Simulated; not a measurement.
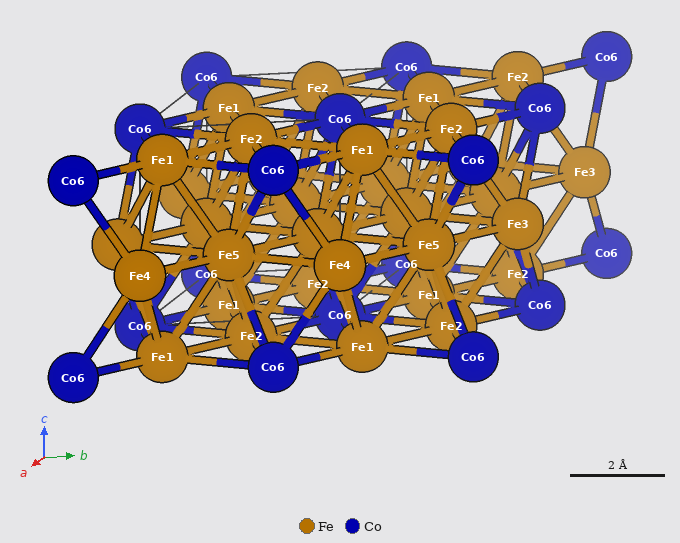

*The input geometry (ball-and-stick view of the cell of the calculation, repeated 2 × 2 × 1, seen slightly off an axis; atoms are numbered from 1 in the order of the input).*

Near neighbours in the crystal (not all of them lie inside the picture): Fe has 3 Co at 2.50 Å and 9 Fe at 2.50 to 2.61 Å; Fe has 2 Co at 2.61 Å and 10 Fe at 2.50 to 2.61 Å; Co has 12 Fe at 2.50 to 2.61 Å.

Run report: Fe$_{5}$Co, single-point calculation

- system: Fe$_{5}$Co (P-62m, 6 atoms in the cell)
- method: DFT, PBE, dispersion d4, plane waves, PAW, spin-polarised

The structure was made by a generator, so it may or may not be a known phase. Figures and captions count atoms from 1; the log counts them from 0 in places.

What the program printed:
```
Engine: dft, x86_64-unknown-linux-gnu
Pseudopotentials: kind: paw
Pseudopotential: Fe, paw, valence charge 16, recommended cutoff 420 eV (normal), Fe.paw
Pseudopotential: Co, paw, valence charge 17, recommended cutoff 420 eV (normal), Co.paw
Functional definition: PBE
  parameter kappa = 0.804
  parameter beta = 0.06672455060314922
  exchange = pbe_x(kappa = kappa, mu = beta*pi^2/3)
  correlation = pbe_c(beta = beta)
Crystal: 6 atoms, lattice volume = 70.973 Å³
Basis set: ecut = 420 eV, 1365 PW (Γ), exchange–correlation on 60×60×60 points (8 copies of the dense FFT grid, shifted against one another)
Bands: 68, of which v1, the nominal top of the filled ones, is band 49 counted from 1 (48 counted from 0)
Symmetry: 12 space group operations
Space group: P-62m (ITA 189), of the structure as read, at distance tolerance 4.1e-5 Å
Magnetic group: BNS 189.221 (UNI 1451), of the structure as read, at distance tolerance 4.1e-5 Å
k-points: 21 of 144 (time reversal used)
Non-local potential: Fe, projectors of the file, l = 0: 3, l = 1: 2, l = 2: 3, l = 3: 1
Non-local potential: Co, projectors of the file, l = 0: 3, l = 1: 2, l = 2: 3, l = 3: 1
PAW form: soft (Blöchl's): semilocal exchange-correlation on the pseudo side does not see the compensation charge
PAW one-centre angular grid: Fe, 590 points (default); XC on 64 Gauss nodes
PAW one-centre angular grid: Co, 590 points (default); XC on 64 Gauss nodes
Initial density: superposition of atomic densities (chi_scale 0.1, normalization cell)
Starting moments: Σ|m| = 16.21 μB on 6 of 6 sites
Initial wavefunctions: pseudopotential atomic-orbital guess
Functional: x = pbe(κ = 0.804, μ = 0.2195149727645171), c = pbe(β = 0.06672455060314922)
SCF iter   1: F=—  HF=-27529.589620 eV  |F-HF|=—  |Δ(HF+E_count)|=         —  Δρ=1.11e-1 (↑1.11e-1 ↓4.92e-2)  dr2=7.38e0  dr2_m=2.24e0  M=11.835 μB ∫|m|=12.110 μB  β_m=0.30  ethr=3.10e-3  ⟨swp⟩=5.3  Hψ=8826  notcnv=0  defer=54
Mixer restart at iter 1: flushing history
preconditioner: auto → Kerker (q_TF=auto, 2.874 Å⁻¹)  [metal: Δε(μ)=0.002 eV  Ē_g=7.736 eV  σ=0.100 eV  W_gap=0.01  n_scr=20 (ndim 8)  ℏωp=30.9 eV  f_vac=0.000  D(μ)=12.46/eV (n_scr^D=210)]
spin=Collinear: Kerker preconditioning applied to the charge; magnetization (m = ρ↑ − ρ↓) channel mixes plain (no charge-response kernel on spin).
SCF iter   2: F=—  HF=-27526.673963 eV  |F-HF|=—  |Δ(HF+E_count)|=    2.92e0  Δρ=4.06e-2 (↑1.86e-2 ↓4.06e-2)  dr2=4.35e-1  dr2_m=5.13e-1  M=14.472 μB ∫|m|=14.776 μB  β_m=0.30  ethr=3.10e-3  ⟨swp⟩=2.5  Hψ=4685  notcnv=0  defer=290
SCF iter   3: F=—  HF=-27527.545657 eV  |F-HF|=—  |Δ(HF+E_count)|=   8.72e-1  Δρ=2.70e-2 (↑2.32e-2 ↓2.70e-2)  dr2=8.42e-2  dr2_m=3.75e-1  M=14.622 μB ∫|m|=14.980 μB  β_m=0.65  ethr=4.49e-4  ⟨swp⟩=1.9  Hψ=3286  notcnv=0  defer=290
SCF iter   4: F=—  HF=-27529.492205 eV  |F-HF|=—  |Δ(HF+E_count)|=    1.95e0  Δρ=1.99e-2 (↑1.99e-2 ↓7.94e-3)  dr2=1.41e-1  dr2_m=1.01e-1  M=14.640 μB ∫|m|=15.138 μB  β_m=0.83  ethr=8.68e-5  ⟨swp⟩=2.5  Hψ=5623  notcnv=0  defer=290
SCF iter   5: F=—  HF=-27529.740254 eV  |F-HF|=—  |Δ(HF+E_count)|=   2.48e-1  Δρ=1.58e-2 (↑1.58e-2 ↓3.58e-3)  dr2=1.06e-1  dr2_m=5.10e-2  M=14.608 μB ∫|m|=15.157 μB  β_m=0.82  ethr=8.68e-5  ⟨swp⟩=2.1  Hψ=4671  notcnv=0  defer=290
SCF iter   6: F=—  HF=-27529.738522 eV  |F-HF|=—  |Δ(HF+E_count)|=   1.73e-3  Δρ=7.10e-3 (↑7.10e-3 ↓4.32e-3)  dr2=1.38e-2  dr2_m=1.85e-2  M=14.552 μB ∫|m|=15.113 μB  β_m=0.76  ethr=8.68e-5  ⟨swp⟩=2.0  Hψ=4359  notcnv=0  defer=290
SCF iter   7: F=—  HF=-27529.737253 eV  |F-HF|=—  |Δ(HF+E_count)|=   1.27e-3  Δρ=4.25e-3 (↑4.25e-3 ↓3.59e-3)  dr2=2.13e-3  dr2_m=9.40e-3  M=14.553 μB ∫|m|=15.118 μB  β_m=0.88  ethr=1.42e-5  ⟨swp⟩=2.0  Hψ=4205  notcnv=0  defer=290
SCF iter   8: F=—  HF=-27529.737344 eV  |F-HF|=—  |Δ(HF+E_count)|=   9.08e-5  Δρ=2.59e-3 (↑2.59e-3 ↓1.08e-3)  dr2=2.91e-3  dr2_m=1.33e-3  M=14.561 μB ∫|m|=15.135 μB  β_m=0.78  ethr=2.20e-6  ⟨swp⟩=2.0  Hψ=4903  notcnv=0  defer=290
SCF iter   9: F=—  HF=-27529.736688 eV  |F-HF|=—  |Δ(HF+E_count)|=   6.55e-4  Δρ=1.12e-3 (↑1.12e-3 ↓1.07e-3)  dr2=2.75e-4  dr2_m=6.97e-4  M=14.554 μB ∫|m|=15.128 μB  β_m=0.64  ethr=2.20e-6  ⟨swp⟩=2.0  Hψ=4933  notcnv=0  defer=290
SCF iter  10: F=—  HF=-27529.736354 eV  |F-HF|=—  |Δ(HF+E_count)|=   3.35e-4  Δρ=5.10e-4 (↑4.53e-4 ↓5.10e-4)  dr2=2.90e-4  dr2_m=4.60e-5  M=14.552 μB ∫|m|=15.130 μB  β_m=0.73  ethr=2.83e-7  ⟨swp⟩=2.0  Hψ=5007  notcnv=0  defer=290
SCF iter  11: F=—  HF=-27529.736536 eV  |F-HF|=—  |Δ(HF+E_count)|=   1.83e-4  Δρ=2.68e-4 (↑2.52e-4 ↓2.68e-4)  dr2=1.27e-4  dr2_m=8.41e-6  M=14.553 μB ∫|m|=15.131 μB  β_m=0.86  ethr=2.83e-7  ⟨swp⟩=2.1  Hψ=3679  notcnv=0  defer=290
SCF iter  12: F=—  HF=-27529.736583 eV  |F-HF|=—  |Δ(HF+E_count)|=   4.70e-5  Δρ=6.05e-5 (↑2.86e-5 ↓6.05e-5)  dr2=2.37e-6  dr2_m=5.11e-7  M=14.557 μB ∫|m|=15.133 μB  β_m=0.84  ethr=1.31e-7  ⟨swp⟩=2.0  Hψ=3790  notcnv=0  defer=290
SCF iter  13: F=—  HF=-27529.736579 eV  |F-HF|=—  |Δ(HF+E_count)|=   4.62e-6  Δρ=5.01e-5 (↑2.90e-5 ↓5.01e-5)  dr2=1.92e-6  dr2_m=3.20e-7  M=14.557 μB ∫|m|=15.134 μB  β_m=0.92  ethr=2.45e-9  ⟨swp⟩=2.2  Hψ=4732  notcnv=0  defer=290
SCF iter  14: F=—  HF=-27529.736579 eV  |F-HF|=—  |Δ(HF+E_count)|=   2.87e-7  Δρ=2.03e-5 (↑2.03e-5 ↓1.68e-5)  dr2=6.12e-7  dr2_m=2.27e-8  M=14.557 μB ∫|m|=15.133 μB  β_m=0.96  ethr=1.98e-9  ⟨swp⟩=2.1  Hψ=3994  notcnv=0  defer=290
SCF iter  15: F=—  HF=-27529.736579 eV  |F-HF|=—  |Δ(HF+E_count)|=   1.82e-8  Δρ=2.54e-6 (↑2.54e-6 ↓2.45e-6)  dr2=2.41e-9  dr2_m=3.16e-9  M=14.557 μB ∫|m|=15.134 μB  β_m=0.89  ethr=6.31e-10  ⟨swp⟩=2.0  Hψ=3825  notcnv=0  defer=290
SCF iter  16: F=-27529.736579 eV  HF=-27529.736579 eV  |F-HF|=4.32e-8  |Δ(HF+E_count)|=   7.18e-9  Δρ=5.99e-6 (↑2.18e-6 ↓5.99e-6)  dr2=4.68e-8  dr2_m=2.71e-9  M=14.557 μB ∫|m|=15.133 μB  ethr=2.49e-12  ⟨swp⟩=6.1  Hψ=11607  notcnv=0
SCF 1 converged in 16 iterations: F = -27529.736579 eV  dr2 = 4.68e-8
  greatest PAW one-centre occupation: 1.002 electrons in one spin orbital (limit 2), on the Fe atom at site 1 (counted from 0), in its partial waves of l = 1
```

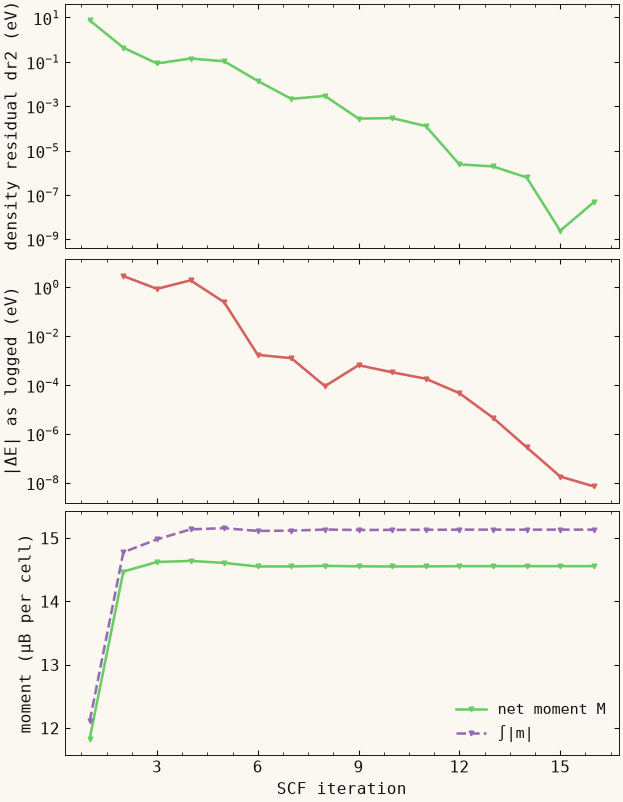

*Convergence of the self-consistent field: density residual dr2, size of the energy change and magnetic moment against the SCF iteration.*

The residual comes down, with one marked jump up, by a factor of about 20, at step 16. The net moment goes from 11.8 to 14.6 μB per cell.

```
SCF converged after 16 iterations
Magnetization: 14.5570 μB (55.7785 up, 41.2215 down)
Absolute magnetization: 15.1342 μB (∫|ρ↑−ρ↓|, with the PAW one-centre terms)
Spin contamination: 0.2187 ħ² per cell (⟨S²⟩ above its minimum at these occupations)
Per-site moments (μB) at R_I (Å): [(2.6520166813564603, 1.0332662112005009), (2.652016681356461, 1.0332662112005009), (2.5616825479556993, 1.0319578149220585), (2.561682547955698, 1.0319578149220585), (2.5616825479556966, 1.0319578149220585), (1.7382491081416207, 1.0332662112005009)]
Free energy (F): -27529.736579 eV
Harris-Foulkes:  -27529.736579 eV  (|F-HF|=4.32e-8)
Internal energy: -27529.709300 eV  (E = F + TS)
E sigma→0 (E₀):  -27529.722939 eV
Entropy (-TS):   -0.027279 eV (-4.546 meV/atom)
Fermi energy:    17.670174 eV
--- Per-component energies (eV) ---
  E_band       = -1386.511937
  E_kinetic    = 2198.932815
  E_local      = -13567.440962  (includes V_loc(G=0)·N_el)
  E_nonlocal   = 1557.805100
  E_hartree    = 5688.419639
  E_xc         = -745.148959
  E_vxc        = -959.728136  (∫ρ·V_xc dr)
  E_paw        = -8353.163768  (= ΣΔE_a)
  E_vpaw       = -1992.919486  (= ΣTr[D̂ρ^β])
  E_aug_tail   = 0.003819  (compensation charges beyond the density's cutoff)
  E_ewald      = -14307.024567
  E_disp       = -2.092418  (pairwise vdW)
  E_smearing   = -0.027279  (= −TS)
  E_closure    = 0.000000  (closes the sum)
  Σ components = -27529.736579   (vs F -27529.736579, Δ=0.00e0)
--- Forces (eV/Å), atoms counted from 1 ---
  atom   1  Fe     0.00000000    -0.00000000     0.00000000
  atom   2  Fe     0.00000000     0.00000000     0.00000000
  atom   3  Fe    -0.01533283     0.00000000     0.00000000
  atom   4  Fe     0.00766641    -0.01327862     0.00000000
  atom   5  Fe     0.00766641     0.01327862     0.00000000
  atom   6  Co     0.00000000    -0.00000000     0.00000000
  max |Σ_I F_I| component: 6.19e-17 eV/Å
--- Stress (GPa, compression-positive) ---
       -4.065464      -0.000000       0.000000
       -0.000000      -4.065464       0.000000
        0.000000       0.000000      -3.560751
  P = ⅓ Tr σ = -3.8972 GPa (-38.972 kbar)
--- Band table (eV; the first three rows and the last of 42) ---
  k-point 0 ↑: bands = ["-78.2324", "-70.6199", "-70.5771", "-70.4961", "-70.4392", "-70.4392", "-41.5071", "-41.4851", "-41.4851", "-36.7445", "-36.7212", "-36.7212", "-36.6350", "-36.5915", "-36.5856", "-36.5856", "-36.5708", "-36.5505", "-36.5505", "-36.5004", "-36.5004", "-36.4757", "-36.3466", "-36.3466", "9.1129", "12.7067", "13.6013", "13.6013", "14.1360", "14.1360", "14.1494", "14.1722", "14.2943", "14.2943", "14.8229", "14.8229", "14.9035", "14.9103", "15.0037", "15.2997", "15.2997", "15.5611", "15.5611", "15.7697", "15.7697", "16.0541", "16.0541", "16.6481", "16.6481", "16.8129", "16.8426", "16.9195", "16.9195", "16.9319", "16.9418", "16.9418", "22.5068", "22.5068", "22.8900", "23.1995", "23.2980", "23.2980", "23.4046", "29.1914", "29.1914", "29.6842", "29.7770", "29.7770"]
  k-point 1 ↑: bands = ["-78.2324", "-70.6185", "-70.5771", "-70.4977", "-70.4392", "-70.4392", "-41.5069", "-41.4852", "-41.4852", "-36.7251", "-36.7251", "-36.7199", "-36.6723", "-36.5861", "-36.5861", "-36.5683", "-36.5589", "-36.5589", "-36.5539", "-36.5038", "-36.4869", "-36.4869", "-36.3471", "-36.3471", "9.6458", "12.3984", "13.7780", "13.7780", "14.0842", "14.0842", "14.0921", "14.1101", "14.2893", "14.2893", "14.8486", "14.8486", "14.8962", "14.9292", "14.9318", "15.2523", "15.2523", "15.4611", "15.4611", "15.5399", "15.7440", "15.7440", "16.2539", "16.2539", "16.3164", "16.3164", "16.8640", "16.8640", "16.9486", "17.0486", "17.0653", "17.0653", "23.2007", "23.2007", "23.3525", "23.3704", "23.3704", "23.4950", "25.4078", "27.1792", "27.1792", "27.8189", "28.0326", "28.0326"]
  k-point 2 ↑: bands = ["-78.2324", "-70.6170", "-70.5771", "-70.4992", "-70.4392", "-70.4392", "-41.5067", "-41.4853", "-41.4853", "-36.7293", "-36.7293", "-36.6939", "-36.6874", "-36.5811", "-36.5811", "-36.5703", "-36.5703", "-36.5531", "-36.5525", "-36.5322", "-36.4757", "-36.4757", "-36.3475", "-36.3475", "11.0363", "11.0786", "14.0151", "14.0151", "14.0382", "14.0519", "14.1413", "14.1413", "14.1457", "14.1457", "14.7607", "14.8187", "14.8727", "14.8727", "14.9531", "14.9540", "15.2560", "15.2560", "15.3349", "15.3349", "15.8316", "15.8316", "15.8413", "15.8413", "16.5566", "16.5566", "16.7061", "16.7061", "17.0521", "17.1647", "17.1883", "17.1883", "23.4554", "23.4554", "23.5708", "23.6171", "24.8520", "24.8520", "24.9589", "24.9589", "26.6970", "27.0176", "27.0176", "27.0765"]
  k-point 20 ↓: bands = ["-76.1020", "-67.4996", "-67.4996", "-67.4689", "-67.4684", "-67.4684", "-39.4239", "-39.4239", "-39.3993", "-33.7639", "-33.7511", "-33.7511", "-33.7100", "-33.6561", "-33.6561", "-33.5622", "-33.5622", "-33.5296", "-33.5287", "-33.5287", "-33.5234", "-33.5029", "-33.4972", "-33.4972", "13.7095", "13.8744", "13.8744", "13.8911", "13.8911", "13.8991", "15.9612", "16.0176", "16.0176", "16.1261", "16.1261", "16.2009", "17.2647", "17.3672", "17.3672", "17.5470", "17.5470", "17.5568", "18.4195", "18.4195", "18.7700", "18.7700", "18.9291", "18.9372", "19.4139", "19.4139", "19.6337", "19.6337", "19.7153", "19.7629", "19.7818", "19.9295", "19.9295", "20.0342", "20.0342", "20.0501", "29.6116", "29.6686", "29.6686", "29.8550", "29.8729", "29.8729", "33.4969", "33.5120"]
```

The run was set up as follows.

The input:
```yaml
crystal:
  lattice:
    - [4.3385929104, 0.0, 0.0]
    - [-2.1692964552, 3.7573316771, 0.0]
    - [0.0, 0.0, 4.3537384642]
  atoms:
    - { symbol: Fe, position: [0.6666666667, 0.3333333333, 0.0], spin: 2.86 }
    - { symbol: Fe, position: [0.3333333333, 0.6666666667, 0.0], spin: 2.86 }
    - { symbol: Fe, position: [0.3329112426, 0.0, 0.5], spin: 2.86 }
    - { symbol: Fe, position: [0.0, 0.3329112426, 0.5], spin: 2.86 }
    - { symbol: Fe, position: [0.6670887574, 0.6670887574, 0.5], spin: 2.86 }
    - { symbol: Co, position: [0.0, 0.0, 0.0], spin: 1.91 }
basis:
  ecutwfc: 420
kpoints:
  mp_grid: { grid: [6, 6, 4] }
hamiltonian:
  xc: pbe
  dispersion: d4
scf:
  occupations: { method: gaussian, width: 0.1 }
output:
  forces: true
  eigenvalues: true
  stress: true
magnetization:
  spin_polarized: true
```

Command:
```bash
dft run input.yaml --threads 4 --pin off --max-ram 8192MiB --backend cpu --events-out ev --progress --plain --runs-dir out
```

Summary:

```tsv
quantity	value
outcome	converged
space group (tolerance 0.01 Å)	P-62m (189)
electrons treated	97
free energy	−27529.7366 eV
Fermi energy	17.670 eV
gap on the k-point mesh	none (metallic)
net moment of the cell	14.56 μB
integrated absolute moment	15.13 μB
pressure	−3.90 GPa
largest force (length of the vector)	0.015 eV/Å
hardware	4 threads of Intel Xeon @ 2.50GHz (Skylake/Cascade Lake), 189 GiB of memory available, shared host
wall time	45 s (CPU time 77 s)
peak memory	0.51 GiB
```

Notes:

Settings chosen away from the usual ones: kpoints.mp_grid.grid set to [6, 6, 4] (from [12, 12, 8]); hamiltonian.dispersion set to d4. These settings are looser than, or depart from, a standard set-up, so the numbers are not reference values for this system.
